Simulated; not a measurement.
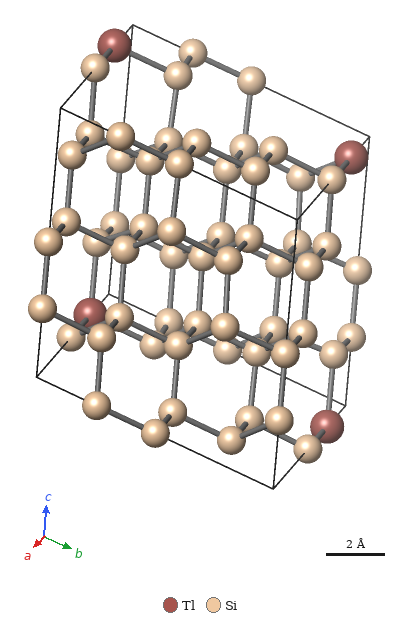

Fig. 1: The structure as given in the input (ball-and-stick view of the cell of the calculation, seen slightly off an axis). Near neighbours in the crystal (not all of them lie inside the picture): Tl has 4 Si at 2.54 Å; Si has 4 Si at 2.34 to 2.38 Å; Si has 3 Si at 2.34 Å and 1 Tl at 2.54 Å.

# TlSi31 (charge −1): single-point calculation

The run: single-point calculation of TlSi31 (defect cell, 32 atoms in the cell, total charge −1). Method and program: DFT, LDA, plane waves, PAW, no spin polarisation.

The structure derives from a Materials Project entry. Figures and captions count atoms from 1; the log counts them from 0 in places.

Input:
```yaml
crystal:
  lattice:
    - [5.4700937624, -5.4700937624, 5.4700937624]
    - [-5.4700937624, 5.4700937624, 5.4700937624]
    - [-5.4700937624, -5.4700937624, -5.4700937624]
  atoms:
    - { symbol: Tl, position: [0.2501152398, -0.000735123, -0.0002898993] }
    - { symbol: Si, position: [0.5047035065, -0.0007004809, 0.7488998979] }
    - { symbol: Si, position: [0.7502987148, -0.0007382691, 0.4997535983] }
    - { symbol: Si, position: [-0.0006212731, 0.2537078539, -0.0002084228] }
    - { symbol: Si, position: [0.2504315173, 0.2537043405, 0.7488647086] }
    - { symbol: Si, position: [-0.0005796438, -0.0006815082, 0.2541691989] }
    - { symbol: Si, position: [0.7502764722, 0.4992806098, -0.0002757663] }
    - { symbol: Si, position: [0.5013039581, 0.2502841007, 0.5050421852] }
    - { symbol: Si, position: [0.755681892, 0.250317956, 0.2508100744] }
    - { symbol: Si, position: [-0.0039698784, 0.4939861145, 0.7454959076] }
    - { symbol: Si, position: [0.5046937493, 0.7483941528, -0.000217685] }
    - { symbol: Si, position: [0.2503282452, 0.4993072858, 0.4997742941] }
    - { symbol: Si, position: [0.7451396989, 0.7450585935, 0.7455426464] }
    - { symbol: Si, position: [0.5013664928, 0.5045919151, 0.2508146217] }
    - { symbol: Si, position: [-0.0039870431, 0.7450082516, 0.4944625233] }
    - { symbol: Si, position: [0.2504311764, 0.7484084461, 0.2542031742] }
    - { symbol: Si, position: [0.2503599657, -0.0006825897, 0.2681539984] }
    - { symbol: Si, position: [0.5186181698, -0.0006232768, -0.0001199609] }
    - { symbol: Si, position: [0.7523964866, -0.0006500805, 0.7482239421] }
    - { symbol: Si, position: [0.0039491985, 0.2509040701, 0.2513724885] }
    - { symbol: Si, position: [0.2503387188, 0.2677623866, -0.0001814931] }
    - { symbol: Si, position: [-0.0012219733, -0.000631211, 0.501870976] }
    - { symbol: Si, position: [0.7483480086, 0.4973146262, 0.2461629657] }
    - { symbol: Si, position: [0.5019214677, 0.2508245724, 0.7533114281] }
    - { symbol: Si, position: [0.7483485083, 0.2457003845, 0.4978336874] }
    - { symbol: Si, position: [-0.0012349056, 0.5014262508, -0.000134906] }
    - { symbol: Si, position: [0.5019383957, 0.7528298245, 0.2513206747] }
    - { symbol: Si, position: [0.2503849727, 0.5013552676, 0.7482227205] }
    - { symbol: Si, position: [0.7523987095, 0.7477568164, -0.0001720223] }
    - { symbol: Si, position: [0.4967926692, 0.4973600669, 0.4978604006] }
    - { symbol: Si, position: [-0.0180675123, 0.7308181669, 0.7313031167] }
    - { symbol: Si, position: [0.2503601667, 0.747740395, 0.5018307856] }
  host:
    lattice:
      - [0.0, 2.7350468812, 2.7350468812]
      - [2.7350468812, 0.0, 2.7350468812]
      - [2.7350468812, 2.7350468812, 0.0]
    atoms:
      - { symbol: Si, position: [0.75, 0.75, 0.75] }
      - { symbol: Si, position: [0.5, 0.5, 0.5] }
total_charge: -1
basis:
  ecutwfc: 420
  xc_grid: 2
kpoints:
  mp_grid: { grid: [2, 2, 2], shift: [0.5, 0.5, 0.5] }
hamiltonian:
  xc: lda
scf:
  occupations: { method: gaussian, width: 0.01 }
  n_extra_bands: 16
  eigensolver: { kind: davidson }
output:
  forces: true
  eigenvalues: true
```

Hardware: 4 threads of Intel Xeon @ 2.50GHz (Skylake/Cascade Lake), 189 GiB of memory available, shared host.

Launch command:
```bash
dft run input.yaml --threads 4 --pin off --max-ram 8192MiB --backend cpu --events-out ev --progress --plain --runs-dir out
```

What the program printed:
```
scf.n_extra_bands = 16 over 69 filled bands (N_el = 138.0): the run solves 85 bands
Engine: dft, x86_64-unknown-linux-gnu
Pseudopotentials: kind: paw
Pseudopotential: Tl, paw, valence charge 13, recommended cutoff 420 eV (normal), Tl.paw
Pseudopotential: Si, paw, valence charge 4, recommended cutoff 420 eV (normal), Si.paw
Functional definition: SPW92
  exchange = slater_x
  correlation = pw_c
Crystal: 32 atoms, lattice volume = 654.703 Å³
Basis set: ecut = 420 eV, 12839 PW (Γ), exchange–correlation on 128×128×128 points (8 copies of the dense FFT grid, shifted against one another)
Bands: 85, of which v1, the nominal top of the filled ones, is band 69 counted from 1 (68 counted from 0)
Symmetry: 1 space group operations
Space group: P1 (ITA 1), of the structure as read, at distance tolerance 8.7e-5 Å
k-points: 4 of 8 (time reversal used)
Non-local potential: Tl, projectors of the file, l = 0: 2, l = 1: 2, l = 2: 2, l = 3: 1
Non-local potential: Si, projectors of the file, l = 0: 2, l = 1: 2, l = 2: 2
PAW form: soft (Blöchl's): semilocal exchange-correlation on the pseudo side does not see the compensation charge
PAW frozen core: Tl, regenerated for the run's functional, and the local potential with it (the file was generated under x = pbe(κ = 0.804, μ = 0.2195149727645171), c = pbe(β = 0.06672455060314922))
PAW frozen core: Si, regenerated for the run's functional, and the local potential with it (the file was generated under x = pbe(κ = 0.804, μ = 0.2195149727645171), c = pbe(β = 0.06672455060314922))
PAW one-centre angular grid: Tl, 590 points (default); XC on 64 Gauss nodes
PAW one-centre angular grid: Si, 110 points (default); XC on 64 Gauss nodes
Initial density: superposition of atomic densities (neutral atoms scaled as one to the charged cell's electrons: chi_scale 0, normalization atom), corrected by the library's trained network
Initial wavefunctions: pseudopotential atomic-orbital guess
Functional: x = slater, c = lda
SCF iter   1: F=—  HF=-30006.638448 eV  |F-HF|=—  |Δ(HF+E_count)|=         —  Δρ=6.35e-3  dr2=3.67e-1  ethr=1.77e-3  ⟨swp⟩=16.5  Hψ=1920  notcnv=0
preconditioner: auto → Resta (q_TF=auto, 2.105 Å⁻¹)  ε∞=6.4  [insulator: Δε(μ)=0.654 eV  Ē_g=7.316 eV  σ=0.010 eV  W_gap=1.00  n_scr=86 (ndim 8)  ℏωp=17.0 eV  f_vac=0.000  D(μ)=0.00/eV (n_scr^D=0)  ε∞_Penn≈6.4]
SCF iter   2: F=—  HF=-30006.551555 eV  |F-HF|=—  |Δ(HF+E_count)|=   8.69e-2  Δρ=2.71e-3  dr2=5.98e-2  ethr=2.66e-4  ⟨swp⟩=5.2  Hψ=821  notcnv=0
iter 3 solved again at ethr=3.24e-6 eV; its pass at ethr=4.33e-5 eV (dr2=4.47e-3 eV) is discarded
SCF iter   3: F=—  HF=-30006.542930 eV  |F-HF|=—  |Δ(HF+E_count)|=   8.63e-3  Δρ=7.44e-4  dr2=4.60e-3  ethr=3.24e-6  ⟨swp⟩=4.8  Hψ=1725  notcnv=0  defer=2
SCF iter   4: F=—  HF=-30006.542332 eV  |F-HF|=—  |Δ(HF+E_count)|=   5.98e-4  Δρ=2.45e-4  dr2=4.73e-4  ethr=3.24e-6  ⟨swp⟩=4.5  Hψ=795  notcnv=0  defer=2
SCF iter   5: F=—  HF=-30006.542569 eV  |F-HF|=—  |Δ(HF+E_count)|=   2.37e-4  Δρ=5.42e-5  dr2=6.78e-5  ethr=3.43e-7  ⟨swp⟩=3.0  Hψ=651  notcnv=0
SCF iter   6: F=—  HF=-30006.542564 eV  |F-HF|=—  |Δ(HF+E_count)|=   4.53e-6  Δρ=1.13e-5  dr2=6.38e-7  ethr=4.91e-8  ⟨swp⟩=4.0  Hψ=772  notcnv=0
SCF iter   7: F=—  HF=-30006.542565 eV  |F-HF|=—  |Δ(HF+E_count)|=   7.89e-7  Δρ=3.53e-6  dr2=2.20e-7  ethr=4.63e-10  ⟨swp⟩=5.0  Hψ=1171  notcnv=0
SCF iter   8: F=-30006.542565 eV  HF=-30006.542565 eV  |F-HF|=1.31e-8  |Δ(HF+E_count)|=   4.27e-8  Δρ=9.09e-7  dr2=1.56e-8  ethr=1.60e-10  ⟨swp⟩=4.0  Hψ=684  notcnv=0
SCF 1 converged in 8 iterations: F = -30006.542565 eV  dr2 = 1.56e-8
  Residual-converged pass: ⟨swp⟩=3.0  Hψ=852  notcnv=0  max |occ|·‖R‖ = 5.7e-6 eV (tolerance 6.7e-6 eV)  dr2=1.11e-8  dr2_onsite=4.98e-10  max |Δocc| = 0.0e0
  greatest PAW one-centre occupation: 0.958 electrons in one spin orbital (limit 2), on the Tl atom at site 0 (counted from 0), in its partial waves of l = 2
```

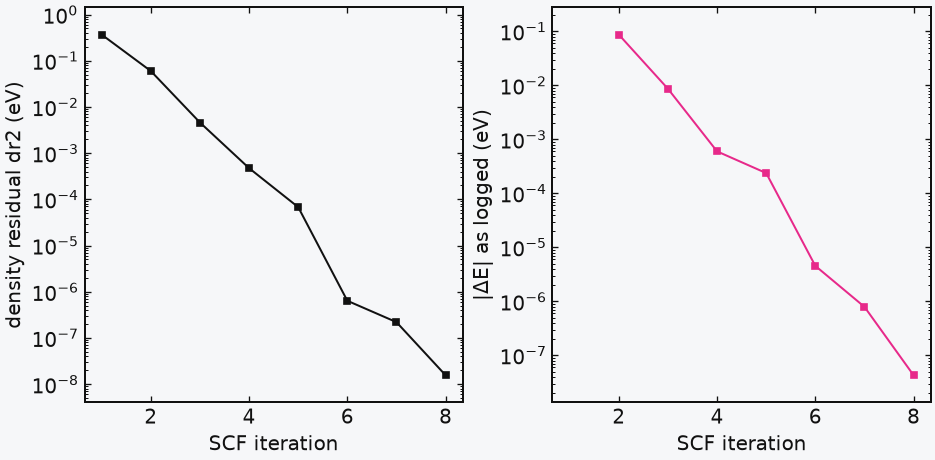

Fig. 2: Convergence of the self-consistent field: density residual dr2 and size of the energy change against the SCF iteration. The residual falls at every step.

```
SCF converged after 8 iterations
Free energy (F): -30006.542565 eV
Harris-Foulkes:  -30006.542565 eV  (|F-HF|=1.31e-8)
Internal energy: -30006.542565 eV  (E = F + TS)
E sigma→0 (E₀):  -30006.542565 eV
Fermi energy:    6.323594 eV
--- Per-component energies (eV) ---
  E_band       = 94.312752
  E_kinetic    = 1600.888304
  E_local      = -2316.056827  (includes V_loc(G=0)·N_el)
  E_nonlocal   = 1160.827902
  E_hartree    = 816.378376
  E_xc         = -1935.611852
  E_vxc        = -1614.367037  (∫ρ·V_xc dr)
  E_paw        = -24942.165903  (= ΣΔE_a)
  E_vpaw       = -369.733366  (= ΣTr[D̂ρ^β])
  E_aug_tail   = 0.000209  (compensation charges beyond the density's cutoff)
  E_ewald      = -4393.275465
  E_core_change = 2.472692  (= ΣΔE_core)
  E_smearing   = -0.000000  (= −TS)
  E_closure    = -0.000000  (closes the sum)
  E_deformation_potential = -12.605988  (in the stress; not in F)
  Σ components = -30006.542565   (vs F -30006.542565, Δ=0.00e0)
--- Forces (eV/Å), atoms counted from 1 ---
  atom   1  Tl     0.00141026    -0.00116892     0.00404495
  atom   2  Si    -0.00341002    -0.01078597    -0.00346220
  atom   3  Si    -0.00043537    -0.00110840     0.00026300
  atom   4  Si     0.00104140    -0.00317839     0.01101715
  atom   5  Si    -0.01156527    -0.00230247    -0.00646508
  atom   6  Si     0.00088264    -0.01018831     0.00304537
  atom   7  Si    -0.00066062    -0.00078937     0.00051243
  atom   8  Si     0.00203648     0.00104074    -0.01102948
  atom   9  Si     0.01073853     0.00393566    -0.00506642
  atom  10  Si    -0.00297762     0.01006557     0.00366219
  atom  11  Si    -0.00396754     0.00255912     0.01183362
  atom  12  Si    -0.00054631    -0.00128191     0.00055622
  atom  13  Si     0.01437127    -0.00136518     0.00180041
  atom  14  Si     0.00240230     0.01341749    -0.00390891
  atom  15  Si    -0.00200660    -0.00367427    -0.01087571
  atom  16  Si    -0.00858454     0.00509647     0.00240563
  atom  17  Si     0.07866201     0.07899678     0.07814144
  atom  18  Si    -0.07705537     0.07873304    -0.07730230
  atom  19  Si    -0.00038586     0.01548528    -0.00200687
  atom  20  Si    -0.01273350    -0.00008660    -0.00136880
  atom  21  Si     0.08237341    -0.08128124    -0.07883860
  atom  22  Si     0.00085830     0.01531220     0.00181867
  atom  23  Si     0.00036547    -0.00197984     0.01403313
  atom  24  Si    -0.00160412    -0.00062009     0.01529385
  atom  25  Si     0.00133883    -0.01220212     0.00256769
  atom  26  Si     0.00238831    -0.00205973    -0.01472976
  atom  27  Si    -0.00281921    -0.01471518    -0.00010065
  atom  28  Si     0.01555652     0.00098879    -0.00064834
  atom  29  Si    -0.00127869     0.00160188    -0.01562872
  atom  30  Si    -0.01571942     0.00042329     0.00097820
  atom  31  Si    -0.08288123    -0.07813808     0.07866315
  atom  32  Si     0.01420581    -0.00072994     0.00079613
  max |Σ_I F_I| component: 1.39e-6 eV/Å
--- Band table (eV) ---
  k-point 0: bands = ["-5.2069", "-5.2067", "-5.2062", "-4.9442", "-4.9441", "-4.9440", "-4.8231", "-4.8231", "-4.8215", "-3.1608", "-3.1607", "-3.1605", "-3.1595", "-3.1590", "-3.1589", "-3.1353", "-3.1350", "-2.9336", "-2.9334", "-2.9330", "-2.4700", "-0.3415", "-0.3414", "-0.3256", "-0.3255", "-0.3252", "-0.3236", "-0.3235", "-0.3234", "-0.0069", "-0.0068", "-0.0066", "0.1082", "2.1611", "2.1886", "2.1888", "2.1889", "2.4680", "2.4682", "2.4682", "2.6004", "2.6006", "2.6008", "2.6396", "2.6398", "2.6637", "2.8245", "2.8246", "2.8248", "3.8202", "3.8216", "3.8219", "3.8220", "3.8366", "3.8369", "3.9303", "3.9304", "3.9304", "4.3871", "4.3872", "4.3873", "5.2635", "5.2636", "5.2668", "5.2670", "5.2671", "5.9662", "5.9665", "5.9669", "7.3876", "7.3877", "7.3878", "7.4518", "7.4521", "7.4525", "7.5696", "7.6204", "7.6205", "7.6206", "7.8089", "7.8090", "8.1095", "8.1101", "8.1105", "8.2418"]
  k-point 1: bands = ["-5.5226", "-5.1512", "-5.1505", "-5.1236", "-4.8340", "-4.8234", "-4.5316", "-4.4408", "-4.4404", "-4.3277", "-3.6129", "-3.6072", "-3.6070", "-3.5634", "-3.3076", "-2.7842", "-2.6882", "-2.6878", "-2.4163", "-1.6447", "-1.5525", "-1.5522", "-1.4279", "-0.5134", "-0.4758", "-0.4756", "-0.3774", "-0.3038", "-0.1569", "-0.1567", "0.0797", "0.4218", "1.7463", "1.7823", "1.7825", "1.8301", "1.9362", "1.9961", "1.9962", "2.0456", "2.7373", "2.7373", "2.7385", "2.7395", "3.3268", "3.3717", "3.3718", "3.4124", "3.4479", "3.4783", "3.4783", "3.5378", "3.5872", "3.5874", "3.7037", "3.9220", "3.9221", "4.0556", "4.6316", "4.6503", "4.6525", "4.6527", "4.7469", "4.8731", "5.0558", "5.0559", "5.3602", "5.7522", "5.7527", "6.6804", "7.5378", "7.9809", "7.9997", "7.9999", "8.0045", "8.0058", "8.2164", "8.2168", "8.3810", "8.4012", "8.5057", "8.6174", "8.6175", "8.8116", "8.9125"]
  k-point 2: bands = ["-5.5226", "-5.1509", "-5.1508", "-5.1235", "-4.8340", "-4.8234", "-4.5318", "-4.4408", "-4.4404", "-4.3276", "-3.6128", "-3.6074", "-3.6070", "-3.5634", "-3.3076", "-2.7844", "-2.6882", "-2.6878", "-2.4162", "-1.6449", "-1.5524", "-1.5522", "-1.4278", "-0.5134", "-0.4759", "-0.4756", "-0.3773", "-0.3037", "-0.1568", "-0.1565", "0.0795", "0.4218", "1.7464", "1.7821", "1.7825", "1.8301", "1.9362", "1.9960", "1.9963", "2.0457", "2.7373", "2.7374", "2.7385", "2.7395", "3.3268", "3.3716", "3.3719", "3.4123", "3.4478", "3.4782", "3.4783", "3.5379", "3.5871", "3.5876", "3.7037", "3.9220", "3.9221", "4.0557", "4.6316", "4.6504", "4.6524", "4.6528", "4.7467", "4.8730", "5.0558", "5.0560", "5.3600", "5.7524", "5.7527", "6.6804", "7.5378", "7.9809", "7.9997", "7.9999", "8.0046", "8.0058", "8.2165", "8.2167", "8.3811", "8.4012", "8.5058", "8.6173", "8.6174", "8.8117", "8.9124"]
  k-point 3: bands = ["-5.5226", "-5.1510", "-5.1508", "-5.1235", "-4.8340", "-4.8234", "-4.5319", "-4.4406", "-4.4404", "-4.3276", "-3.6126", "-3.6074", "-3.6071", "-3.5634", "-3.3076", "-2.7845", "-2.6881", "-2.6878", "-2.4161", "-1.6450", "-1.5524", "-1.5521", "-1.4277", "-0.5135", "-0.4759", "-0.4757", "-0.3773", "-0.3037", "-0.1567", "-0.1565", "0.0794", "0.4219", "1.7464", "1.7821", "1.7824", "1.8301", "1.9361", "1.9960", "1.9963", "2.0459", "2.7373", "2.7374", "2.7384", "2.7396", "3.3268", "3.3717", "3.3718", "3.4123", "3.4478", "3.4782", "3.4783", "3.5379", "3.5872", "3.5874", "3.7037", "3.9220", "3.9221", "4.0557", "4.6316", "4.6504", "4.6526", "4.6528", "4.7466", "4.8728", "5.0558", "5.0560", "5.3600", "5.7524", "5.7528", "6.6804", "7.5378", "7.9808", "7.9997", "7.9999", "8.0047", "8.0058", "8.2165", "8.2167", "8.3811", "8.4012", "8.5058", "8.6172", "8.6174", "8.8119", "8.9124"]
```

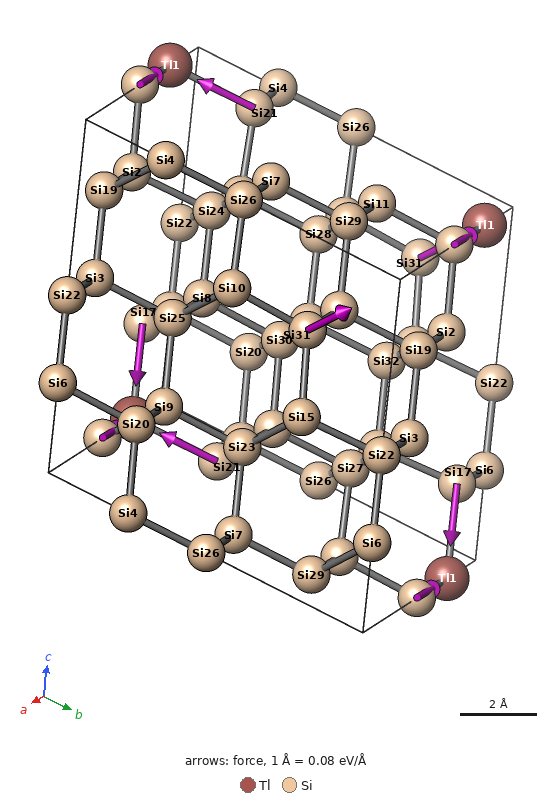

Fig. 3: Forces on the atoms as pink arrows (ball-and-stick view of the cell of the calculation, seen slightly off an axis; atoms are numbered from 1 in the order of the input); the smallest are left out. The largest act on Si17, Si21, Si31 (0.14 eV/Å); Si18 (0.13 eV/Å). The geometry is not a stationary point of this energy.

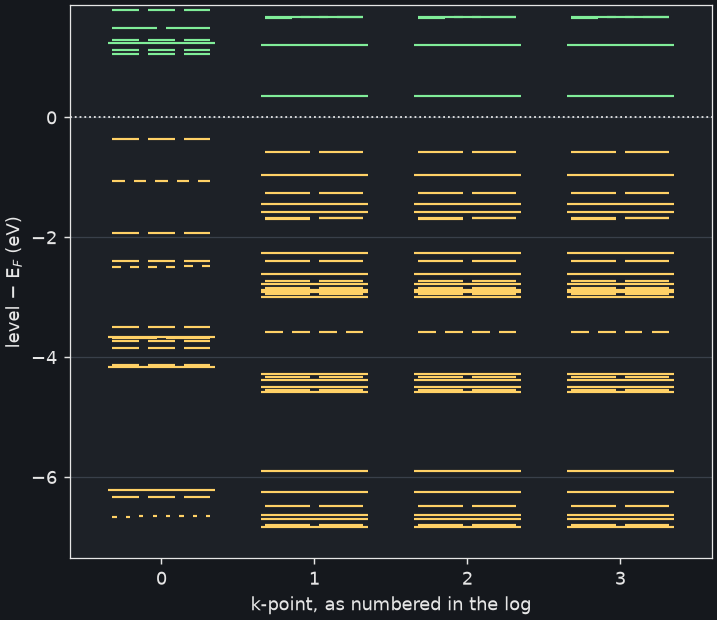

Fig. 4: Kohn–Sham levels near the Fermi level (dotted) at the few k-points that the log prints; levels within 0.02 eV of each other stand side by side. Among these points the highest filled and lowest empty levels are 0.71 eV apart, which is the gap on the mesh.

Results in brief:

- outcome: converged
- electrons treated: 138
- free energy: −30006.5426 eV
- Fermi energy: 6.324 eV
- gap on the k-point mesh: 0.71 eV
- largest force (length of the vector): 0.140 eV/Å
- wall time: 33 s (CPU time 90 s)
- peak memory: 1.3 GiB

Remarks:

Settings chosen away from the usual ones: hamiltonian.xc set to lda (from pbe); scf.n_extra_bands set to 16; scf.eigensolver.kind set to davidson. Spin–orbit coupling is left out, which matters for Tl.
